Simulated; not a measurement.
**Run report: Co3O4, geometry relaxation (part 1 of 2)**

The run: geometry relaxation of Co3O4 (14 atoms in the cell). Method and program: DFT PBEsol, scalar-relativistic, plane waves, PAW, spin-polarised.

The structure derives from a Materials Project entry. Figures and captions count atoms from 1; the log counts them from 0 in places.

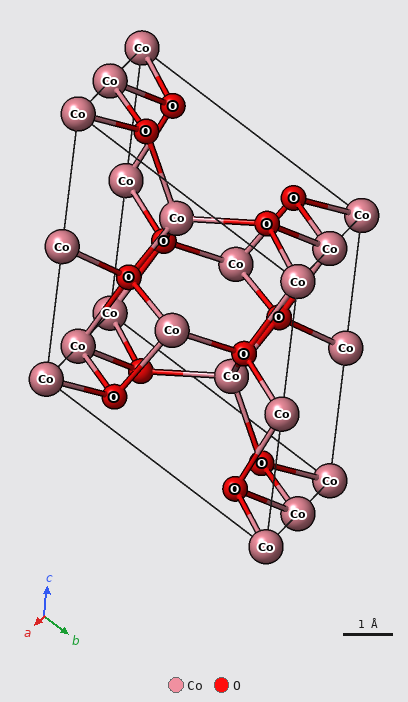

Figure 1. The input geometry (ball-and-stick view of the reduced cell, seen slightly off an axis). An atom can appear more than once, as a periodic image. Near neighbours in the periodic cell (some may lie outside the picture): Co has 6 O at 1.90 Å; Co has 4 O at 1.90 Å; O has 4 Co at 1.90 Å.

## The input
```yaml
crystal:
  lattice:
    - [4.8896005889, -2.8226312848, 0.0022606399]
    - [4.8896005889, 2.8226312848, 0.0022606399]
    - [-3.2607795687, 0.0, 4.6078992527]
  atoms:
    - { symbol: Co, position: [0.0, 0.0, 0.5], spin: 0.13 }
    - { symbol: Co, position: [0.5, 0.0, 0.5], spin: 0.13 }
    - { symbol: Co, position: [0.0, 0.5, 0.5], spin: 0.13 }
    - { symbol: Co, position: [0.3750168638, 0.3750168638, 0.1250299003], spin: 2.31 }
    - { symbol: Co, position: [0.6249831362, 0.6249831362, 0.8749700997], spin: 2.31 }
    - { symbol: Co, position: [0.0, 0.0, 0.0], spin: 0.13 }
    - { symbol: O, position: [0.2375304781, 0.2375304781, 0.7127024156] }
    - { symbol: O, position: [0.7623642152, 0.2127045731, 0.7375376128] }
    - { symbol: O, position: [0.7872954269, 0.2376357848, 0.2624623872] }
    - { symbol: O, position: [0.2376357848, 0.7872954269, 0.2624623872] }
    - { symbol: O, position: [0.2375376454, 0.2375376454, 0.2623705905] }
    - { symbol: O, position: [0.2127045731, 0.7623642152, 0.7375376128] }
    - { symbol: O, position: [0.7624695219, 0.7624695219, 0.2872975844] }
    - { symbol: O, position: [0.7624623546, 0.7624623546, 0.7376294095] }
basis:
  ecutwfc: 420
kpoints:
  mp_grid: { grid: [8, 8, 8] }
hamiltonian:
  xc: pbesol
scf:
  occupations: { method: gaussian, width: 0.01 }
output:
  forces: true
  stress: true
  eigenvalues: true
  populations: true
  write_density: true
  write_potential: true
  elf: true
  volumetric_format: npy
magnetization:
  spin_polarized: true
relax:
  adjacent_minimum: "off"
  f_tol: 0.005
  max_steps: 80
  cell: { stress_tol: 0.05 }
```

Command:
```bash
dft run input.yaml --threads 4 --pin off --max-ram 10240MiB --backend cpu --events-out ev --progress --plain --runs-dir out
```

## Output
```
Engine: dft, x86_64-unknown-linux-gnu
Pseudopotentials: kind: paw
Pseudopotential: Co, paw, valence charge 17, recommended cutoff 420 eV (normal), Co.paw
Pseudopotential: O, paw, valence charge 6, recommended cutoff 420 eV (normal), O.paw
Functional definition: PBEsol
  exchange = pbesol_x
  correlation = pbesol_c
Crystal: 14 atoms, lattice volume = 127.234 Å³
Basis set: ecut = 420 eV, 2445 PW (Γ), exchange–correlation on 80×80×80 points (8 copies of the dense FFT grid, shifted against one another)
Bands: 94, of which v1, the nominal top of the filled ones, is band 75 counted from 1 (74 counted from 0)
Symmetry: 4 space group operations
Space group: C2/m (ITA 12), of the structure as read, at distance tolerance 5.0e-5 Å
Magnetic group: BNS 12.58 (UNI 65), of the structure as read, at distance tolerance 5.0e-5 Å
k-points: 150 of 512
Non-local potential: Co, projectors of the file, l = 0: 3, l = 1: 2, l = 2: 3, l = 3: 1
Non-local potential: O, projectors of the file, l = 0: 2, l = 1: 2, l = 2: 1
PAW form: soft (Blöchl's): semilocal exchange-correlation on the pseudo side does not see the compensation charge
PAW frozen core: Co, regenerated for the run's functional, and the local potential with it (the file was generated under x = pbe(κ = 0.804, μ = 0.2195149727645171), c = pbe(β = 0.06672455060314922))
PAW frozen core: O, regenerated for the run's functional, and the local potential with it (the file was generated under x = pbe(κ = 0.804, μ = 0.2195149727645171), c = pbe(β = 0.06672455060314922))
PAW one-centre angular grid: Co, 590 points (default); XC on 64 Gauss nodes
PAW one-centre angular grid: O, 110 points (default); XC on 64 Gauss nodes
Initial density: superposition of atomic densities (chi_scale 0.1, normalization cell, long waves kept (reshape's long-wave potential 0.02 eV rms))
Starting moments: Σ|m| = 5.14 μB on 6 of 14 sites
Initial wavefunctions: pseudopotential atomic-orbital guess
Functional: x = pbesol(κ = 0.804, μ = 0.12345679012345678), c = pbesol(β = 0.046)
SCF iter   1: F=—  HF=-35029.751468 eV  |F-HF|=—  |Δ(HF+E_count)|=         —  Δρ=9.42e-2 (↑9.42e-2 ↓8.01e-2)  dr2=2.36e1  dr2_m=5.73e-1  M=6.000 μB ∫|m|=6.002 μB  β_m=0.30  ethr=3.10e-3  ⟨swp⟩=6.0  Hψ=89630  notcnv=0  defer=648
Mixer restart at iter 1: flushing history
preconditioner: auto → Kerker (q_TF=auto, 2.804 Å⁻¹)  [metal: Δε(μ)=0.007 eV  Ē_g=10.419 eV  σ=0.010 eV  W_gap=0.40  n_scr=58 (ndim 8)  ℏωp=33.2 eV  f_vac=0.000  D(μ)=12.19/eV (n_scr^D=168)]
spin=Collinear: Kerker preconditioning applied to the charge; magnetization (m = ρ↑ − ρ↓) channel mixes plain (no charge-response kernel on spin).
SCF iter   2: F=—  HF=-35035.028199 eV  |F-HF|=—  |Δ(HF+E_count)|=    5.28e0  Δρ=4.78e-2 (↑4.78e-2 ↓4.68e-2)  dr2=6.07e0  dr2_m=3.59e-1  M=6.000 μB ∫|m|=6.007 μB  β_m=0.43  ethr=3.10e-3  ⟨swp⟩=2.6  Hψ=57657  notcnv=0  defer=3549
SCF iter   3: F=—  HF=-35038.595883 eV  |F-HF|=—  |Δ(HF+E_count)|=    3.57e0  Δρ=2.37e-2 (↑2.11e-2 ↓2.37e-2)  dr2=1.96e0  dr2_m=7.26e-2  M=6.000 μB ∫|m|=6.020 μB  β_m=0.58  ethr=3.10e-3  ⟨swp⟩=2.0  Hψ=39806  notcnv=0  defer=3542
SCF iter   4: F=—  HF=-35039.089056 eV  |F-HF|=—  |Δ(HF+E_count)|=   4.93e-1  Δρ=1.09e-2 (↑1.09e-2 ↓9.91e-3)  dr2=5.17e-1  dr2_m=3.24e-3  M=6.000 μB ∫|m|=6.043 μB  β_m=0.79  ethr=1.31e-3  ⟨swp⟩=2.1  Hψ=41934  notcnv=0  defer=3550
SCF iter   5: F=—  HF=-35039.112596 eV  |F-HF|=—  |Δ(HF+E_count)|=   2.35e-2  Δρ=1.09e-2 (↑9.89e-3 ↓1.09e-2)  dr2=2.96e-1  dr2_m=9.86e-4  M=6.000 μB ∫|m|=6.042 μB  β_m=0.67  ethr=3.45e-4  ⟨swp⟩=2.4  Hψ=56973  notcnv=0  defer=3567
SCF iter   6: F=—  HF=-35039.106160 eV  |F-HF|=—  |Δ(HF+E_count)|=         —  Δρ=2.27e-3 (↑1.74e-3 ↓2.27e-3)  dr2=1.72e-2  dr2_m=9.54e-4  M=6.000 μB ∫|m|=6.041 μB  β_m=0.67  ethr=1.97e-4  ⟨swp⟩=3.2  Hψ=52420  notcnv=0  defer=3567
Mixer restart at iter 6: flushing history
SCF iter   7: F=—  HF=-35039.108331 eV  |F-HF|=—  |Δ(HF+E_count)|=   2.17e-3  Δρ=3.65e-3 (↑1.24e-3 ↓3.65e-3)  dr2=2.12e-2  dr2_m=2.27e-3  M=6.000 μB ∫|m|=6.039 μB  β_m=0.67  ethr=1.15e-5  ⟨swp⟩=2.0  Hψ=38853  notcnv=0  defer=3567
SCF iter   8: F=—  HF=-35039.112550 eV  |F-HF|=—  |Δ(HF+E_count)|=   4.22e-3  Δρ=1.52e-3 (↑1.52e-3 ↓1.03e-3)  dr2=4.90e-3  dr2_m=5.41e-4  M=6.000 μB ∫|m|=6.040 μB  β_m=0.71  ethr=1.15e-5  ⟨swp⟩=2.3  Hψ=52403  notcnv=0  defer=3567
SCF iter   9: F=—  HF=-35039.111449 eV  |F-HF|=—  |Δ(HF+E_count)|=   1.10e-3  Δρ=4.66e-4 (↑4.66e-4 ↓4.58e-4)  dr2=7.25e-4  dr2_m=6.34e-6  M=6.000 μB ∫|m|=6.040 μB  β_m=0.83  ethr=3.27e-6  ⟨swp⟩=2.1  Hψ=43774  notcnv=0  defer=3561
SCF iter  10: F=—  HF=-35039.111908 eV  |F-HF|=—  |Δ(HF+E_count)|=   4.59e-4  Δρ=7.12e-4 (↑3.52e-4 ↓7.12e-4)  dr2=1.37e-3  dr2_m=4.51e-5  M=6.000 μB ∫|m|=6.040 μB  β_m=0.91  ethr=4.84e-7  ⟨swp⟩=2.0  Hψ=52217  notcnv=0  defer=3561
SCF iter  11: F=—  HF=-35039.111930 eV  |F-HF|=—  |Δ(HF+E_count)|=   2.16e-5  Δρ=2.63e-4 (↑2.07e-4 ↓2.63e-4)  dr2=1.36e-4  dr2_m=9.66e-6  M=6.000 μB ∫|m|=6.040 μB  β_m=0.79  ethr=4.84e-7  ⟨swp⟩=2.0  Hψ=52178  notcnv=0  defer=3561
SCF iter  12: F=—  HF=-35039.111916 eV  |F-HF|=—  |Δ(HF+E_count)|=   1.41e-5  Δρ=1.11e-4 (↑1.11e-4 ↓1.10e-4)  dr2=4.17e-5  dr2_m=9.54e-8  M=6.000 μB ∫|m|=6.040 μB  β_m=0.66  ethr=9.09e-8  ⟨swp⟩=2.0  Hψ=52217  notcnv=0  defer=3561
SCF iter  13: F=—  HF=-35039.111900 eV  |F-HF|=—  |Δ(HF+E_count)|=   1.56e-5  Δρ=6.11e-5 (↑5.75e-5 ↓6.11e-5)  dr2=8.79e-6  dr2_m=7.31e-8  M=6.000 μB ∫|m|=6.040 μB  β_m=0.83  ethr=2.78e-8  ⟨swp⟩=2.2  Hψ=35006  notcnv=0  defer=3561
SCF iter  14: F=—  HF=-35039.111900 eV  |F-HF|=—  |Δ(HF+E_count)|=   1.66e-7  Δρ=3.30e-5 (↑2.71e-5 ↓3.30e-5)  dr2=2.71e-6  dr2_m=3.65e-8  M=6.000 μB ∫|m|=6.040 μB  β_m=0.78  ethr=5.86e-9  ⟨swp⟩=2.0  Hψ=44007  notcnv=0  defer=3561
SCF iter  15: F=—  HF=-35039.111900 eV  |F-HF|=—  |Δ(HF+E_count)|=   1.96e-7  Δρ=1.85e-5 (↑1.34e-5 ↓1.85e-5)  dr2=7.34e-7  dr2_m=3.06e-8  M=6.000 μB ∫|m|=6.040 μB  β_m=0.69  ethr=1.81e-9  ⟨swp⟩=2.0  Hψ=49396  notcnv=0  defer=3561
SCF iter  16: F=—  HF=-35039.111900 eV  |F-HF|=—  |Δ(HF+E_count)|=   6.99e-8  Δρ=3.27e-6 (↑1.89e-6 ↓3.27e-6)  dr2=2.40e-8  dr2_m=1.03e-9  M=6.000 μB ∫|m|=6.040 μB  β_m=0.74  ethr=4.90e-10  ⟨swp⟩=2.0  Hψ=33894  notcnv=0  defer=3561
SCF iter  17: F=-35039.111900 eV  HF=-35039.111900 eV  |F-HF|=2.44e-8  |Δ(HF+E_count)|=   7.93e-9  Δρ=3.55e-6 (↑2.06e-6 ↓3.55e-6)  dr2=3.24e-8  dr2_m=1.16e-9  M=6.000 μB ∫|m|=6.040 μB  ethr=1.60e-11  ⟨swp⟩=11.8  Hψ=185819  notcnv=0
SCF 1 converged in 17 iterations: F = -35039.111900 eV  dr2 = 3.24e-8
  greatest PAW one-centre occupation: 1.003 electrons in one spin orbital (limit 2), on the Co atom at site 4 (counted from 0), in its partial waves of l = 1
relax step   1: F+E_penalty+E_count = -35039.11190003 eV  Δ(F+E_penalty+E_count) = +0.000e0 eV  max|allowed force component| = 5.427e-3 eV/Å  Δτ_max = 0.0000 Å  P = -0.016 GPa  Ω = 127.234 Å³  (17 SCF iters, dr2 threshold 1.00e-7 eV, accepted)
Crystal: 14 atoms, lattice volume = 127.232 Å³
Initial density: handed on by an earlier stage of this run
Starting moments: Σ|m| = 5.14 μB on 6 of 14 sites; this step starts from the density that it was given
Initial wavefunctions: those handed on with the density
iter 1 solved again at ethr=8.05e-10 eV; its pass at ethr=3.10e-3 eV (dr2=1.21e-6 eV) is discarded
SCF iter   1: F=—  HF=-35039.111915 eV  |F-HF|=—  |Δ(HF+E_count)|=         —  Δρ=2.47e-5 (↑1.77e-5 ↓2.47e-5)  dr2=1.24e-6  dr2_m=6.98e-8  M=6.000 μB ∫|m|=6.040 μB  β_m=0.65  ethr=8.05e-10  ⟨swp⟩=2.0  Hψ=103678  notcnv=0
preconditioner: auto → Resta (q_TF=auto, 2.804 Å⁻¹)  ε∞=10.7  [insulator: Δε(μ)=0.131 eV  Ē_g=10.685 eV  σ=0.010 eV  W_gap=1.00  n_scr=58 (ndim 8)  ℏωp=33.2 eV  f_vac=0.029  D(μ)=0.00/eV (n_scr^D=0)  ε∞_Penn≈10.7]
spin=Collinear: Resta preconditioning applied to the charge; magnetization (m = ρ↑ − ρ↓) channel mixes plain (no charge-response kernel on spin).
SCF iter   2: F=—  HF=-35039.111915 eV  |F-HF|=—  |Δ(HF+E_count)|=   3.07e-7  Δρ=1.19e-5 (↑1.19e-5 ↓9.31e-6)  dr2=1.68e-7  dr2_m=2.13e-8  M=6.000 μB ∫|m|=6.040 μB  β_m=0.45  ethr=8.05e-10  ⟨swp⟩=2.0  Hψ=48730  notcnv=0
SCF iter   3: F=—  HF=-35039.111915 eV  |F-HF|=—  |Δ(HF+E_count)|=   1.60e-8  Δρ=5.28e-6 (↑4.23e-6 ↓5.28e-6)  dr2=4.66e-8  dr2_m=5.68e-9  M=6.000 μB ∫|m|=6.040 μB  β_m=0.58  ethr=1.12e-10  ⟨swp⟩=2.0  Hψ=47852  notcnv=0
SCF iter   4: F=—  HF=-35039.111915 eV  |F-HF|=—  |Δ(HF+E_count)|=   4.76e-8  Δρ=3.99e-6 (↑2.44e-6 ↓3.99e-6)  dr2=2.88e-8  dr2_m=1.28e-9  M=6.000 μB ∫|m|=6.040 μB  β_m=0.79  ethr=3.10e-11  ⟨swp⟩=2.0  Hψ=40426  notcnv=0
SCF iter   5: F=—  HF=-35039.111915 eV  |F-HF|=—  |Δ(HF+E_count)|=   4.91e-8  Δρ=3.13e-6 (↑1.44e-6 ↓3.13e-6)  dr2=2.43e-8  dr2_m=1.36e-9  M=6.000 μB ∫|m|=6.040 μB  β_m=0.90  ethr=1.92e-11  ⟨swp⟩=2.0  Hψ=50100  notcnv=0
SCF iter   6: F=—  HF=-35039.111915 eV  |F-HF|=—  |Δ(HF+E_count)|=   1.79e-8  Δρ=1.31e-6 (↑5.77e-7 ↓1.31e-6)  dr2=5.28e-9  dr2_m=2.78e-10  M=6.000 μB ∫|m|=6.040 μB  β_m=0.89  ethr=1.62e-11  ⟨swp⟩=2.0  Hψ=41302  notcnv=0
SCF iter   7: F=—  HF=-35039.111915 eV  |F-HF|=—  |Δ(HF+E_count)|=  1.16e-10  Δρ=5.14e-7 (↑4.86e-7 ↓5.14e-7)  dr2=1.04e-9  dr2_m=2.08e-11  M=6.000 μB ∫|m|=6.040 μB  β_m=0.81  ethr=3.52e-12  ⟨swp⟩=2.0  Hψ=41043  notcnv=0
SCF iter   8: F=-35039.111915 eV  HF=-35039.111915 eV  |F-HF|=1.59e-9  |Δ(HF+E_count)|=  1.16e-10  Δρ=7.18e-7 (↑4.13e-7 ↓7.18e-7)  dr2=1.77e-9  dr2_m=3.48e-11  M=6.000 μB ∫|m|=6.040 μB  ethr=1.00e-12  ⟨swp⟩=4.6  Hψ=136069  notcnv=0
SCF 2 converged in 8 iterations: F = -35039.111915 eV  dr2 = 1.77e-9
relax step   2: F+E_penalty+E_count = -35039.11191485 eV  Δ(F+E_penalty+E_count) = -1.483e-5 eV  max|allowed force component| = 3.506e-3 eV/Å  Δτ_max = 0.0001 Å  P = -0.009 GPa  Ω = 127.232 Å³  energy of the carried Pulay correction = +1.028e-5 eV  (8 SCF iters, dr2 threshold 1.84e-9 eV, accepted)
Initial wavefunctions: pseudopotential atomic-orbital guess (no wavefunctions were taken with the density)
iter 1 solved again at ethr=9.94e-8 eV; its pass at ethr=3.10e-3 eV (dr2=1.49e-4 eV) is discarded
SCF iter   1: F=—  HF=-35039.111900 eV  |F-HF|=—  |Δ(HF+E_count)|=         —  Δρ=9.32e-7 (↑7.68e-7 ↓9.32e-7)  dr2=1.76e-9  dr2_m=1.74e-10  M=6.000 μB ∫|m|=6.040 μB  β_m=0.65  ethr=9.94e-8  ⟨swp⟩=4.0  Hψ=180016  notcnv=0
eigensolver tolerance schedule: the retry pair's looser diagonalisation over-reported the residual by 84862.53 of it (diagonalisation noise at an unbounded share of the residual, at the tolerance the schedule requests for it); recorded, not acted on — ethr = c·dr2/N_el stays at c = 1.0e-1
spin=Collinear: Resta preconditioning applied to the charge; magnetization (m = ρ↑ − ρ↓) channel mixes plain (no charge-response kernel on spin).
SCF iter   2: F=—  HF=-35039.111904 eV  |F-HF|=—  |Δ(HF+E_count)|=   4.44e-6  Δρ=8.62e-7 (↑7.56e-7 ↓8.62e-7)  dr2=1.89e-9  dr2_m=5.10e-11  M=6.000 μB ∫|m|=6.040 μB  β_m=0.30  ethr=1.17e-12  ⟨swp⟩=3.7  Hψ=77639  notcnv=0
SCF iter   3: F=—  HF=-35039.111904 eV  |F-HF|=—  |Δ(HF+E_count)|=  3.49e-10  Δρ=4.19e-7 (↑3.45e-7 ↓4.19e-7)  dr2=4.36e-10  dr2_m=1.57e-11  M=6.000 μB ∫|m|=6.040 μB  β_m=0.58  ethr=1.17e-12  ⟨swp⟩=2.4  Hψ=41194  notcnv=0
SCF iter   4: F=—  HF=-35039.111904 eV  |F-HF|=—  |Δ(HF+E_count)|=  8.73e-11  Δρ=1.54e-7 (↑1.35e-7 ↓1.54e-7)  dr2=7.06e-11  dr2_m=3.91e-12  M=6.000 μB ∫|m|=6.040 μB  β_m=0.79  ethr=1.00e-12  ⟨swp⟩=1.0  Hψ=28200  notcnv=0
SCF iter   5: F=—  HF=-35039.111904 eV  |F-HF|=—  |Δ(HF+E_count)|=  7.28e-12  Δρ=3.25e-7 (↑1.43e-7 ↓3.25e-7)  dr2=2.83e-10  dr2_m=1.18e-11  M=6.000 μB ∫|m|=6.040 μB  β_m=0.70  ethr=1.00e-12  ⟨swp⟩=1.0  Hψ=28200  notcnv=0
SCF iter   6: F=-35039.111904 eV  HF=-35039.111904 eV  |F-HF|=3.64e-11  |Δ(HF+E_count)|=  7.28e-12  Δρ=1.49e-7 (↑7.92e-8 ↓1.49e-7)  dr2=4.52e-11  dr2_m=2.19e-12  M=6.000 μB ∫|m|=6.040 μB  ethr=1.00e-12  ⟨swp⟩=4.0  Hψ=115228  notcnv=0
SCF 3 converged in 6 iterations: F = -35039.111904 eV  dr2 = 4.52e-11
relax step   3: F+E_penalty+E_count = -35039.11190399 eV  Δ(F+E_penalty+E_count) = +1.087e-5 eV  max|allowed force component| = 3.519e-3 eV/Å  Δτ_max = 0.0000 Å  P = -0.009 GPa  Ω = 127.232 Å³  stress off target by 1.55e-2 GPa  SCF on the basis re-selected at this cell (its energy is not comparable with the rows above)  (6 SCF iters)
```

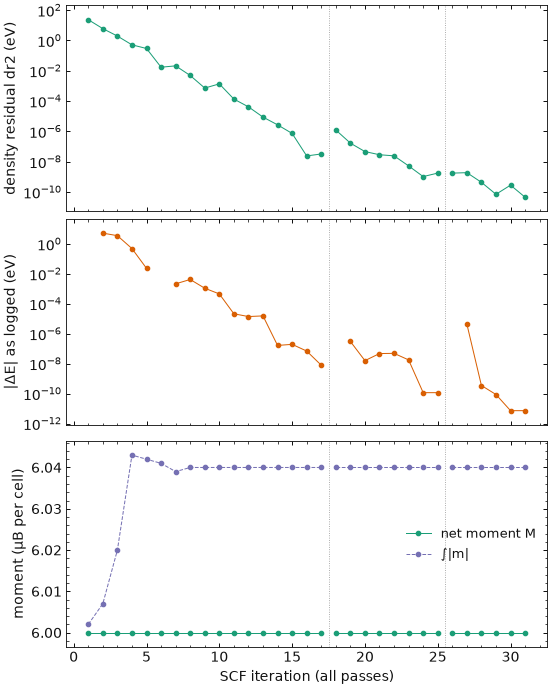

Figure 2. Convergence of the self-consistent field: density residual dr2, size of the energy change and magnetic moment against the SCF iteration. The dotted lines part the SCF passes of the relaxation: geometry steps, rejected trials and re-solves on a re-selected basis. The passes take 17, 8 and 6 iterations. The net moment stays at 6.0 μB per cell.

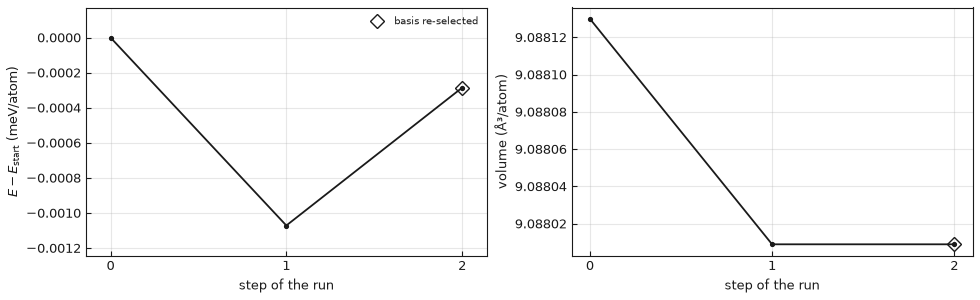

Figure 3. Progress of the relaxation, step by step (the first geometry is step 0 here and step 1 in the log). The energy falls by next to nothing (0.0 meV per atom) in 1 geometry step. The largest force component goes from 0.0054 to 0.0035 eV/Å. Pressure: −0.02 GPa at the start and −0.01 GPa at the end. No atom moves by more than 0.005 Å. The lattice vectors keep their values. The space group stays Fd-3m (No. 227). A last SCF at the same geometry on a re-selected plane-wave basis shifts the energy by +0.0 meV per atom.

```
basis re-selected at this cell: Δ(F+E_penalty+E_count) = +1.087e-5 eV, ΔP = -0.000 GPa vs the last step (what re-selecting the basis moved, of the pressure what is left beyond the Pulay correction that the steps carried, after the strain that the cell walked since its last selection, with what the two solves' SCF thresholds leave and, on support functions, any second-order correction that the steps lacked; it is no measure of the basis error at this ecutwfc). This SCF's stress stands 1.55e-2 GPa from its target on what of the cell is left free (relax.cell.stress_tol is 5.00e-2 GPa) and its largest allowed force component is 3.52e-3 eV/Å (relax.f_tol is 5.00e-3 eV/Å): within both
WARN: an SCF from ferrimagnetic starting moments (0.13, 0.13, 0.13, -2.31, 2.31, 0.13, 0.00, 0.00, 0.00, 0.00, 0.00, 0.00, 0.00, 0.00 Bohr magnetons, atom by atom) was not made, by what the run has read of turns of its moments that order reads lower: the deck asks for what bars it, or types moments that do (magnetization.spin_polarized, in the input reference, names some of the keys), or the run goes by scf.lower_state_search: light, the default, which as a rule tries one only behind a close that has lost an order of both signs, or on which an open d or half-filled 4f shell of a PAW file has lost a moment that was set nearer to Hund's than to what is left; or, under a Hubbard U, one that names an f shell that the input leaves bare beside given moments, or a larger moment for a shell of low spin that is given one. standard, with a start from the atoms, tries one behind each close (in a relaxation, ahead of its steps or at their end). To set out from that order, type those moments (crystal.atoms[].spin; where shells were raised to Hund's moment, beside crystal.symmetry.detect: false) under scf.lower_state_search: light. The bands of the close that named these starting moments, or of the one ahead of a search that led to it (under cold or Methfessel-Paxton smearing those of the Gaussian ahead of it) read a cost of -98.95 meV for the turn to them, carried on from a small turn (-98.95 by the pairs of d shells alone)
SCF converged after 6 iterations
Magnetization: 6.0000 μB (78.0000 up, 72.0000 down)
Absolute magnetization: 6.0435 μB (∫|ρ↑−ρ↓|, with the PAW one-centre terms)
Spin contamination: 0.1404 ħ² per cell (⟨S²⟩ above its minimum at these occupations)
Per-site moments (μB) at R_I (Å): [(0.11749255917877675, 0.7845219765676965), (0.11750668813857916, 0.7845228086874146), (0.11750668813857908, 0.7845228086874146), (2.0981248585677186, 0.783972270115587), (2.0981248585677186, 0.7839722701155875), (0.11747270507500246, 0.7845185097841854), (0.08104838580420935, 0.7840141522483572), (0.08105058584137945, 0.7839722701155875), (0.08105058584137932, 0.783972270115587), (0.08105058584137945, 0.783972270115587), (0.08104955560898028, 0.7839907622081612), (0.08105058584137961, 0.7839722701155875), (0.08104838580420969, 0.7840141522483571), (0.08104955560898021, 0.7839907622081609)]
Free energy (F): -35039.111904 eV
Harris-Foulkes:  -35039.111904 eV  (|F-HF|=3.64e-11)
Internal energy: -35039.111904 eV  (E = F + TS)
E sigma→0 (E₀):  -35039.111904 eV
Fermi energy:    13.225105 eV
```

The PBEsol cell relaxation behind this (14 atoms in its input) needed 4.4 min (wall time) on 4 threads of virtual AMD Turin (Zen 5), with a peak memory of 2.6 GiB. The host was shared with other jobs. The program was a development build.
